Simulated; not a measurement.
# [34]annulene (C₃₄H₃₄): removing and adding an electron, part 2 of 3

What does removing or adding an electron cost or gain for [34]annulene (C₃₄H₃₄)? Each charged state is run at several levels.

Gaussian basis; as each input shows.

## 10. Relaxing the charge -1 doublet

in.yaml reads:

```yaml
crystal:
  periodic: [false, false, false]
  atoms:
    - {symbol: C, position_ang: [3.999416, -4.435738, 0.146743]}
    - {symbol: C, position_ang: [4.359550, -3.642493, -0.996783]}
    - {symbol: C, position_ang: [3.605737, -3.439428, -2.131734]}
    - {symbol: C, position_ang: [2.228102, -3.783723, -2.415852]}
    - {symbol: C, position_ang: [1.106158, -3.746584, -1.612788]}
    - {symbol: C, position_ang: [1.012616, -3.257934, -0.264471]}
    - {symbol: C, position_ang: [-0.152946, -2.930353, 0.397916]}
    - {symbol: C, position_ang: [-1.494704, -3.056770, -0.100723]}
    - {symbol: C, position_ang: [-2.586522, -2.349510, 0.364716]}
    - {symbol: C, position_ang: [-2.547948, -1.369697, 1.413049]}
    - {symbol: C, position_ang: [-3.471312, -0.374423, 1.651868]}
    - {symbol: C, position_ang: [-4.683452, -0.117470, 0.923103]}
    - {symbol: C, position_ang: [-5.331514, 1.101362, 0.871666]}
    - {symbol: C, position_ang: [-4.850176, 2.307595, 1.485418]}
    - {symbol: C, position_ang: [-5.198879, 3.596271, 1.146392]}
    - {symbol: C, position_ang: [-6.179225, 4.023140, 0.188691]}
    - {symbol: C, position_ang: [-6.054803, 5.182079, -0.550887]}
    - {symbol: C, position_ang: [-4.906461, 6.052143, -0.635820]}
    - {symbol: C, position_ang: [-3.539903, 5.794418, -0.608507]}
    - {symbol: C, position_ang: [-2.763815, 4.586604, -0.711796]}
    - {symbol: C, position_ang: [-3.204987, 3.327183, -1.074029]}
    - {symbol: C, position_ang: [-2.435682, 2.126031, -1.221733]}
    - {symbol: C, position_ang: [-1.093228, 1.905785, -0.969750]}
    - {symbol: C, position_ang: [-0.498973, 0.622922, -1.151571]}
    - {symbol: C, position_ang: [0.818627, 0.243473, -0.928427]}
    - {symbol: C, position_ang: [1.883434, 1.051983, -0.441531]}
    - {symbol: C, position_ang: [3.148256, 0.564337, -0.151965]}
    - {symbol: C, position_ang: [4.203103, 1.393610, 0.328390]}
    - {symbol: C, position_ang: [5.468605, 1.051539, 0.783469]}
    - {symbol: C, position_ang: [6.087124, -0.215123, 1.053555]}
    - {symbol: C, position_ang: [5.560905, -1.493166, 1.094208]}
    - {symbol: C, position_ang: [6.351445, -2.609883, 1.521960]}
    - {symbol: C, position_ang: [5.973142, -3.930348, 1.678717]}
    - {symbol: C, position_ang: [4.758675, -4.605843, 1.285980]}
    - {symbol: H, position_ang: [3.089798, -5.052536, 0.054625]}
    - {symbol: H, position_ang: [5.386175, -3.239575, -1.005652]}
    - {symbol: H, position_ang: [4.143370, -2.993946, -2.988064]}
    - {symbol: H, position_ang: [2.034712, -4.018046, -3.478380]}
    - {symbol: H, position_ang: [0.157754, -4.012762, -2.108824]}
    - {symbol: H, position_ang: [1.953645, -3.028393, 0.258020]}
    - {symbol: H, position_ang: [-0.027152, -2.442964, 1.378320]}
    - {symbol: H, position_ang: [-1.657585, -3.707455, -0.975673]}
    - {symbol: H, position_ang: [-3.539193, -2.486857, -0.173572]}
    - {symbol: H, position_ang: [-1.639267, -1.341734, 2.035372]}
    - {symbol: H, position_ang: [-3.202179, 0.349822, 2.437395]}
    - {symbol: H, position_ang: [-5.087454, -0.928934, 0.294814]}
    - {symbol: H, position_ang: [-6.215243, 1.179519, 0.216188]}
    - {symbol: H, position_ang: [-4.029599, 2.205661, 2.213281]}
    - {symbol: H, position_ang: [-4.580100, 4.402254, 1.577506]}
    - {symbol: H, position_ang: [-7.082408, 3.406800, 0.037924]}
    - {symbol: H, position_ang: [-6.944869, 5.518030, -1.113480]}
    - {symbol: H, position_ang: [-5.160729, 7.116663, -0.793895]}
    - {symbol: H, position_ang: [-2.918256, 6.707263, -0.576002]}
    - {symbol: H, position_ang: [-1.682135, 4.720776, -0.534296]}
    - {symbol: H, position_ang: [-4.271861, 3.222904, -1.318279]}
    - {symbol: H, position_ang: [-3.009718, 1.246680, -1.562954]}
    - {symbol: H, position_ang: [-0.464127, 2.739420, -0.611787]}
    - {symbol: H, position_ang: [-1.180331, -0.170524, -1.505064]}
    - {symbol: H, position_ang: [1.066156, -0.810747, -1.131455]}
    - {symbol: H, position_ang: [1.694970, 2.124942, -0.254807]}
    - {symbol: H, position_ang: [3.335192, -0.509977, -0.321145]}
    - {symbol: H, position_ang: [3.980004, 2.476025, 0.325100]}
    - {symbol: H, position_ang: [6.119260, 1.913310, 1.011003]}
    - {symbol: H, position_ang: [7.156018, -0.141414, 1.327090]}
    - {symbol: H, position_ang: [4.498056, -1.668889, 0.869812]}
    - {symbol: H, position_ang: [7.374150, -2.356833, 1.855933]}
    - {symbol: H, position_ang: [6.686237, -4.563099, 2.237423]}
    - {symbol: H, position_ang: [4.446292, -5.427345, 1.956042]}
basis:
  gaussian: {orbitals: def2-SVP, fitting: {mean_field: def2-universal-jkfit}}
total_charge: -1
magnetization: {spin_polarized: true, initial_magnetization: 1}
hamiltonian: {xc: pbe, dispersion: d4}
scf: {lower_state_search: "off"}
output: {orbitals: {seedname: orbitals}}
relax: {f_tol: 0.03, max_steps: 70}
```

Run with:

```
dft run in.yaml --threads 2 --pin off --events-out ev --progress --plain --max-ram 32768MiB --backend cuda --devices 0, --max-vram 18GiB
```

Log:

```text
Functional definition: PBE
  name "PBE"
  cite "Perdew, Burke & Ernzerhof, Phys. Rev. Lett. 77, 3865 (1996) doi:10.1103/PhysRevLett.77.3865"
  parent pbe
  parameter kappa = 0.804
  parameter beta = 0.06672455060314922
  exchange = pbe_x(kappa = kappa, mu = beta*pi^2/3)
  correlation = pbe_c(beta = beta)
these checks for a lower state are left out or cut short: stability, starts, cluster_reference, orbital_swaps, neighbouring_geometries, increment
3162 factors; integrals over basis functions are off by at most 2.3e-1 eV
mean field evaluation 1: about -35686.6856 eV, gradient 9.0e1 eV
mean field evaluation 2: about -35654.6134 eV, gradient 1.2e2 eV
mean field evaluation 4: about -35729.8885 eV, gradient 2.3e1 eV
mean field evaluation 8: about -35735.1244 eV, gradient 2.1e0 eV
mean field evaluation 16: about -35735.1342 eV, gradient 3.3e-2 eV
mean field evaluation 32: about -35735.1342 eV, gradient 7.0e-5 eV
mean field -35735.13418722 eV, -1313.2419592365 hartree, gradient 5.9e-6 eV, S^2 0.751197; 0 other end points of the search recorded, 0 dependent functions left out
the calculation of the forces begins
reference -35735.13426982 eV, -1313.2419622718 hartree; 120, 119 occupied and 526, 527 virtual orbitals, 3162 factors
relax step   1: F+E_penalty+E_count = -35737.68611409 eV  Δ(F+E_penalty+E_count) = +0.000e0 eV  max|allowed force component| = 6.469e-1 eV/Å  Δτ_max = 0.0000 Å  (36 SCF iters, accepted)
these checks for a lower state are left out or cut short: stability, starts, cluster_reference, orbital_swaps, neighbouring_geometries, increment
3162 factors; integrals over basis functions are off by at most 2.3e-1 eV
mean field -35735.22571201 eV, -1313.2453227105 hartree, gradient 5.3e-6 eV, S^2 0.751376; 0 other end points of the search recorded, 0 dependent functions left out
the calculation of the forces begins
reference -35735.22579458 eV, -1313.2453257448 hartree; 120, 119 occupied and 526, 527 virtual orbitals, 3162 factors
relax step   2: F+E_penalty+E_count = -35737.75622255 eV  Δ(F+E_penalty+E_count) = -7.011e-2 eV  max|allowed force component| = 4.640e-1 eV/Å  Δτ_max = 0.0748 Å  (29 SCF iters, accepted)
these checks for a lower state are left out or cut short: stability, starts, cluster_reference, orbital_swaps, neighbouring_geometries, increment
3162 factors; integrals over basis functions are off by at most 2.3e-1 eV
mean field -35735.27207059 eV, -1313.2470263569 hartree, gradient 9.0e-6 eV, S^2 0.751781; 0 other end points of the search recorded, 0 dependent functions left out
the calculation of the forces begins
reference -35735.27215329 eV, -1313.2470293961 hartree; 120, 119 occupied and 526, 527 virtual orbitals, 3162 factors
relax step   3: F+E_penalty+E_count = -35737.79771322 eV  Δ(F+E_penalty+E_count) = -4.149e-2 eV  max|allowed force component| = 1.242e-1 eV/Å  Δτ_max = 0.0748 Å  (29 SCF iters, accepted)
these checks for a lower state are left out or cut short: stability, starts, cluster_reference, orbital_swaps, neighbouring_geometries, increment
3162 factors; integrals over basis functions are off by at most 2.3e-1 eV
mean field -35735.28141744 eV, -1313.2473698473 hartree, gradient 2.9e-6 eV, S^2 0.751877; 0 other end points of the search recorded, 0 dependent functions left out
the calculation of the forces begins
reference -35735.28150020 eV, -1313.2473728884 hartree; 120, 119 occupied and 526, 527 virtual orbitals, 3162 factors
relax step   4: F+E_penalty+E_count = -35737.80493903 eV  Δ(F+E_penalty+E_count) = -7.226e-3 eV  max|allowed force component| = 6.523e-2 eV/Å  Δτ_max = 0.0391 Å  (30 SCF iters, accepted)
these checks for a lower state are left out or cut short: stability, starts, cluster_reference, orbital_swaps, neighbouring_geometries, increment
3162 factors; integrals over basis functions are off by at most 2.3e-1 eV
mean field evaluation 64: about -35735.2829 eV, gradient 1.9e-4 eV
mean field -35735.28286667 eV, -1313.2474231055 hartree, gradient 3.0e-6 eV, S^2 0.751932; 0 other end points of the search recorded, 0 dependent functions left out
the calculation of the forces begins
reference -35735.28294944 eV, -1313.2474261470 hartree; 120, 119 occupied and 526, 527 virtual orbitals, 3162 factors
relax step   5: F+E_penalty+E_count = -35737.80840873 eV  Δ(F+E_penalty+E_count) = -3.470e-3 eV  max|allowed force component| = 5.442e-2 eV/Å  Δτ_max = 0.0499 Å  (30 SCF iters, accepted)
these checks for a lower state are left out or cut short: stability, starts, cluster_reference, orbital_swaps, neighbouring_geometries, increment
3162 factors; integrals over basis functions are off by at most 2.3e-1 eV
mean field -35735.28487368 eV, -1313.2474968616 hartree, gradient 2.4e-6 eV, S^2 0.751894; 0 other end points of the search recorded, 0 dependent functions left out
the calculation of the forces begins
reference -35735.28495645 eV, -1313.2474999036 hartree; 120, 119 occupied and 526, 527 virtual orbitals, 3162 factors
relax step   6: F+E_penalty+E_count = -35737.80985023 eV  Δ(F+E_penalty+E_count) = -1.442e-3 eV  max|allowed force component| = 3.573e-2 eV/Å  Δτ_max = 0.0403 Å  (28 SCF iters, accepted)
these checks for a lower state are left out or cut short: stability, starts, cluster_reference, orbital_swaps, neighbouring_geometries, increment
3162 factors; integrals over basis functions are off by at most 2.3e-1 eV
mean field -35735.28587246 eV, -1313.2475335662 hartree, gradient 2.4e-6 eV, S^2 0.751858; 0 other end points of the search recorded, 0 dependent functions left out
the calculation of the forces begins
reference -35735.28595524 eV, -1313.2475366084 hartree; 120, 119 occupied and 526, 527 virtual orbitals, 3162 factors
relax step   7: F+E_penalty+E_count = -35737.81068995 eV  Δ(F+E_penalty+E_count) = -8.397e-4 eV  max|allowed force component| = 1.918e-2 eV/Å  Δτ_max = 0.0353 Å  (29 SCF iters, accepted)
these checks for a lower state are left out or cut short: stability, starts, cluster_reference, orbital_swaps, neighbouring_geometries, increment
3162 factors; integrals over basis functions are off by at most 2.3e-1 eV
mean field -35735.28806152 eV, -1313.2476140128 hartree, gradient 2.1e-6 eV, S^2 0.751822; 0 other end points of the search recorded, 0 dependent functions left out
the calculation of the forces begins
reference -35735.28814432 eV, -1313.2476170554 hartree; 120, 119 occupied and 526, 527 virtual orbitals, 3162 factors
relax step   8: F+E_penalty+E_count = -35737.81131030 eV  Δ(F+E_penalty+E_count) = -6.203e-4 eV  max|allowed force component| = 1.473e-2 eV/Å  Δτ_max = 0.0449 Å  (27 SCF iters, accepted)
Total energy: -35737.81139309 eV, -1313.3403447375 hartree
Atom 0 at     4.053038    -4.463363     0.186755 Å, force     0.006537     0.005919     0.000884 eV/Å
Atom 1 at     4.380787    -3.718130    -0.981812 Å, force    -0.003160    -0.004534    -0.001019 eV/Å
Atom 2 at     3.632869    -3.582486    -2.145530 Å, force    -0.003494    -0.003698     0.004500 eV/Å
Atom 3 at     2.258291    -3.874573    -2.439076 Å, force     0.000955     0.004446    -0.001856 eV/Å
Atom 4 at     1.110129    -3.838887    -1.652368 Å, force     0.002808     0.002387     0.004558 eV/Å
Atom 5 at     0.978839    -3.413226    -0.297189 Å, force     0.000953    -0.000873     0.000024 eV/Å
Atom 6 at    -0.203015    -3.043123     0.335768 Å, force    -0.004699    -0.000827    -0.004960 eV/Å
Atom 7 at    -1.524391    -3.075396    -0.205399 Å, force     0.002096    -0.000262    -0.000099 eV/Å
Atom 8 at    -2.613482    -2.343650     0.257996 Å, force     0.004068     0.002364     0.004486 eV/Å
Atom 9 at    -2.580347    -1.392887     1.320771 Å, force    -0.006853    -0.000830    -0.005729 eV/Å
Atom 10 at    -3.517048    -0.405899     1.599025 Å, force     0.000218     0.001065    -0.001706 eV/Å
Atom 11 at    -4.744785    -0.143320     0.919984 Å, force     0.002627     0.002171     0.000972 eV/Å
Atom 12 at    -5.403163     1.084659     0.895006 Å, force     0.005509     0.002177     0.000760 eV/Å
Atom 13 at    -4.905647     2.285545     1.476743 Å, force    -0.008832     0.000504    -0.003273 eV/Å
Atom 14 at    -5.224616     3.588798     1.113384 Å, force     0.002685    -0.002207     0.002889 eV/Å
Atom 15 at    -6.214729     4.054610     0.205481 Å, force     0.010915    -0.002899     0.002151 eV/Å
Atom 16 at    -6.101428     5.256994    -0.495220 Å, force     0.001735     0.005657    -0.001038 eV/Å
Atom 17 at    -4.958751     6.100835    -0.647578 Å, force    -0.002801     0.000500    -0.001907 eV/Å
Atom 18 at    -3.570207     5.858100    -0.631208 Å, force     0.004506    -0.007865     0.002915 eV/Å
Atom 19 at    -2.780066     4.679340    -0.737837 Å, force    -0.002159     0.007948    -0.002850 eV/Å
Atom 20 at    -3.216851     3.387125    -1.042687 Å, force     0.006088    -0.008854     0.002606 eV/Å
Atom 21 at    -2.454470     2.192506    -1.142463 Å, force    -0.006845     0.007848    -0.002208 eV/Å
Atom 22 at    -1.094897     1.972987    -0.912387 Å, force    -0.002354    -0.014729    -0.002492 eV/Å
Atom 23 at    -0.530019     0.678201    -0.980234 Å, force     0.001348     0.007783     0.001247 eV/Å
Atom 24 at     0.793892     0.277233    -0.747573 Å, force     0.002719     0.007819     0.001747 eV/Å
Atom 25 at     1.895021     1.081816    -0.384140 Å, force    -0.002270    -0.006752    -0.003373 eV/Å
Atom 26 at     3.169377     0.580158    -0.099338 Å, force     0.002938     0.004742    -0.000124 eV/Å
Atom 27 at     4.261232     1.399396     0.267499 Å, force    -0.003039    -0.005728    -0.005218 eV/Å
Atom 28 at     5.553436     1.063271     0.696161 Å, force     0.005925     0.003616    -0.001155 eV/Å
Atom 29 at     6.166193    -0.179620     1.017342 Å, force    -0.009856     0.000859     0.003202 eV/Å
Atom 30 at     5.658970    -1.479544     1.028317 Å, force     0.010510     0.005464     0.003745 eV/Å
Atom 31 at     6.407509    -2.574189     1.534853 Å, force    -0.011175    -0.001489    -0.001852 eV/Å
Atom 32 at     6.018796    -3.902479     1.736125 Å, force    -0.004484     0.003495    -0.000673 eV/Å
Atom 33 at     4.852307    -4.616272     1.318850 Å, force     0.001526    -0.000419     0.002713 eV/Å
Atom 34 at     3.146677    -5.089918     0.135439 Å, force    -0.003526    -0.000588    -0.002893 eV/Å
Atom 35 at     5.399617    -3.295284    -1.010822 Å, force     0.001663    -0.000252     0.003792 eV/Å
Atom 36 at     4.199491    -3.206855    -3.017296 Å, force     0.000090     0.000746    -0.005423 eV/Å
Atom 37 at     2.060931    -4.035246    -3.515213 Å, force     0.003032    -0.001694     0.000250 eV/Å
Atom 38 at     0.169462    -4.035015    -2.195927 Å, force    -0.001856    -0.000576     0.001777 eV/Å
Atom 39 at     1.905328    -3.256166     0.276404 Å, force    -0.000923    -0.000303    -0.002987 eV/Å
Atom 40 at    -0.086461    -2.598882     1.338250 Å, force    -0.001552     0.000286    -0.002453 eV/Å
Atom 41 at    -1.683436    -3.667716    -1.122791 Å, force     0.002074     0.000513     0.000416 eV/Å
Atom 42 at    -3.550555    -2.429586    -0.318436 Å, force     0.000104    -0.000933     0.001618 eV/Å
Atom 43 at    -1.655830    -1.353252     1.919302 Å, force     0.001446    -0.001972     0.002586 eV/Å
Atom 44 at    -3.218124     0.321454     2.371916 Å, force    -0.000268     0.000057     0.002905 eV/Å
Atom 45 at    -5.157524    -0.942288     0.280141 Å, force    -0.002174    -0.004750    -0.001532 eV/Å
Atom 46 at    -6.292037     1.163907     0.245533 Å, force    -0.004163     0.000496    -0.001890 eV/Å
Atom 47 at    -4.051405     2.185014     2.165469 Å, force     0.000082    -0.002812     0.002947 eV/Å
Atom 48 at    -4.542842     4.369292     1.493443 Å, force    -0.002512     0.004312    -0.002233 eV/Å
Atom 49 at    -7.120761     3.444942     0.038147 Å, force    -0.000716    -0.005531     0.003100 eV/Å
Atom 50 at    -7.026315     5.636264    -0.970603 Å, force    -0.005322     0.004048    -0.003207 eV/Å
Atom 51 at    -5.213298     7.156351    -0.863728 Å, force    -0.004804     0.001896     0.000888 eV/Å
Atom 52 at    -2.968854     6.786343    -0.610032 Å, force     0.003028    -0.000155     0.000727 eV/Å
Atom 53 at    -1.693887     4.831829    -0.605144 Å, force     0.000330     0.002687     0.002022 eV/Å
Atom 54 at    -4.288266     3.271642    -1.258374 Å, force     0.001973    -0.001488     0.000250 eV/Å
Atom 55 at    -3.037366     1.289705    -1.398284 Å, force    -0.002372    -0.000112    -0.000323 eV/Å
Atom 56 at    -0.447813     2.827212    -0.644618 Å, force     0.003418     0.002378     0.001503 eV/Å
Atom 57 at    -1.235560    -0.133954    -1.228444 Å, force    -0.001854     0.002258    -0.000757 eV/Å
Atom 58 at     0.993131    -0.803010    -0.842579 Å, force     0.003641     0.004394     0.001375 eV/Å
Atom 59 at     1.749031     2.174637    -0.291094 Å, force    -0.002705    -0.006270    -0.000622 eV/Å
Atom 60 at     3.304784    -0.512035    -0.174572 Å, force     0.005201     0.007478     0.004126 eV/Å
Atom 61 at     4.059158     2.486099     0.215112 Å, force    -0.003507    -0.005264     0.000334 eV/Å
Atom 62 at     6.211586     1.934772     0.861069 Å, force    -0.001815    -0.007998    -0.000905 eV/Å
Atom 63 at     7.215012    -0.090802     1.360584 Å, force     0.004624     0.000152    -0.003541 eV/Å
Atom 64 at     4.626591    -1.668956     0.700772 Å, force    -0.003652    -0.004272    -0.002284 eV/Å
Atom 65 at     7.408017    -2.310418     1.927888 Å, force     0.005830     0.004544    -0.000209 eV/Å
Atom 66 at     6.691942    -4.480779     2.396010 Å, force     0.000649    -0.005608     0.001579 eV/Å
Atom 67 at     4.576747    -5.463805     1.974456 Å, force     0.001888    -0.000466     0.001195 eV/Å
Dipole moment:    -0.170190    -0.132748    -0.091877 e Å
Checks for a lower state left out: stability, starts, cluster_reference, orbital_swaps, neighbouring_geometries, increment
```

It took 79 s on 1 × H100 (card shared with other runs) with 2 threads of AMD EPYC 7R13, shared host.

Step by step:

| step | energy from step 1 (eV) | largest force component (eV/Å) |
| --- | --- | --- |
| 1 | 0.0000 | 0.6469 |
| 2 | -0.0701 | 0.4640 |
| 3 | -0.1116 | 0.1242 |
| 4 | -0.1188 | 0.0652 |
| 5 | -0.1223 | 0.0544 |
| 6 | -0.1237 | 0.0357 |
| 7 | -0.1246 | 0.0192 |
| 8 | -0.1252 | 0.0147 |

The force was under the threshold of 0.03 eV/Å already at step 7, but the program went on to step 8.

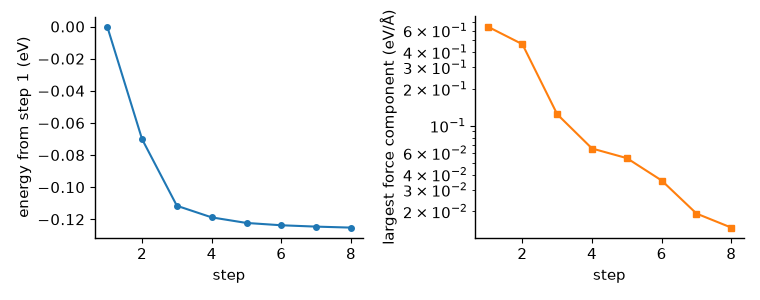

Energy and largest force along the relaxation.

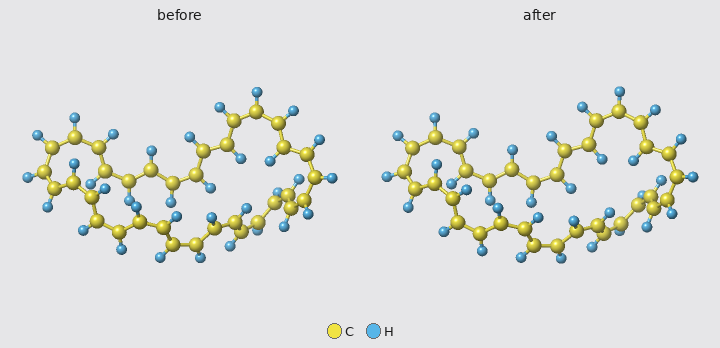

The geometry before (left) and after (right).

Close pairs (by a distance rule), those that changed most:

| bond | before (Å) | after (Å) | change (Å) |
| --- | --- | --- | --- |
| C18–C19 | 1.391 | 1.410 | +0.019 |
| C19–C20 | 1.439 | 1.423 | -0.016 |
| C32–C33 | 1.383 | 1.399 | +0.016 |
| C16–C17 | 1.380 | 1.396 | +0.016 |
| C20–C21 | 1.383 | 1.398 | +0.015 |
| C28–C29 | 1.388 | 1.402 | +0.015 |
| C1–C34 | 1.380 | 1.394 | +0.015 |
| C17–C18 | 1.443 | 1.429 | -0.015 |

[end of part 2 of 3]
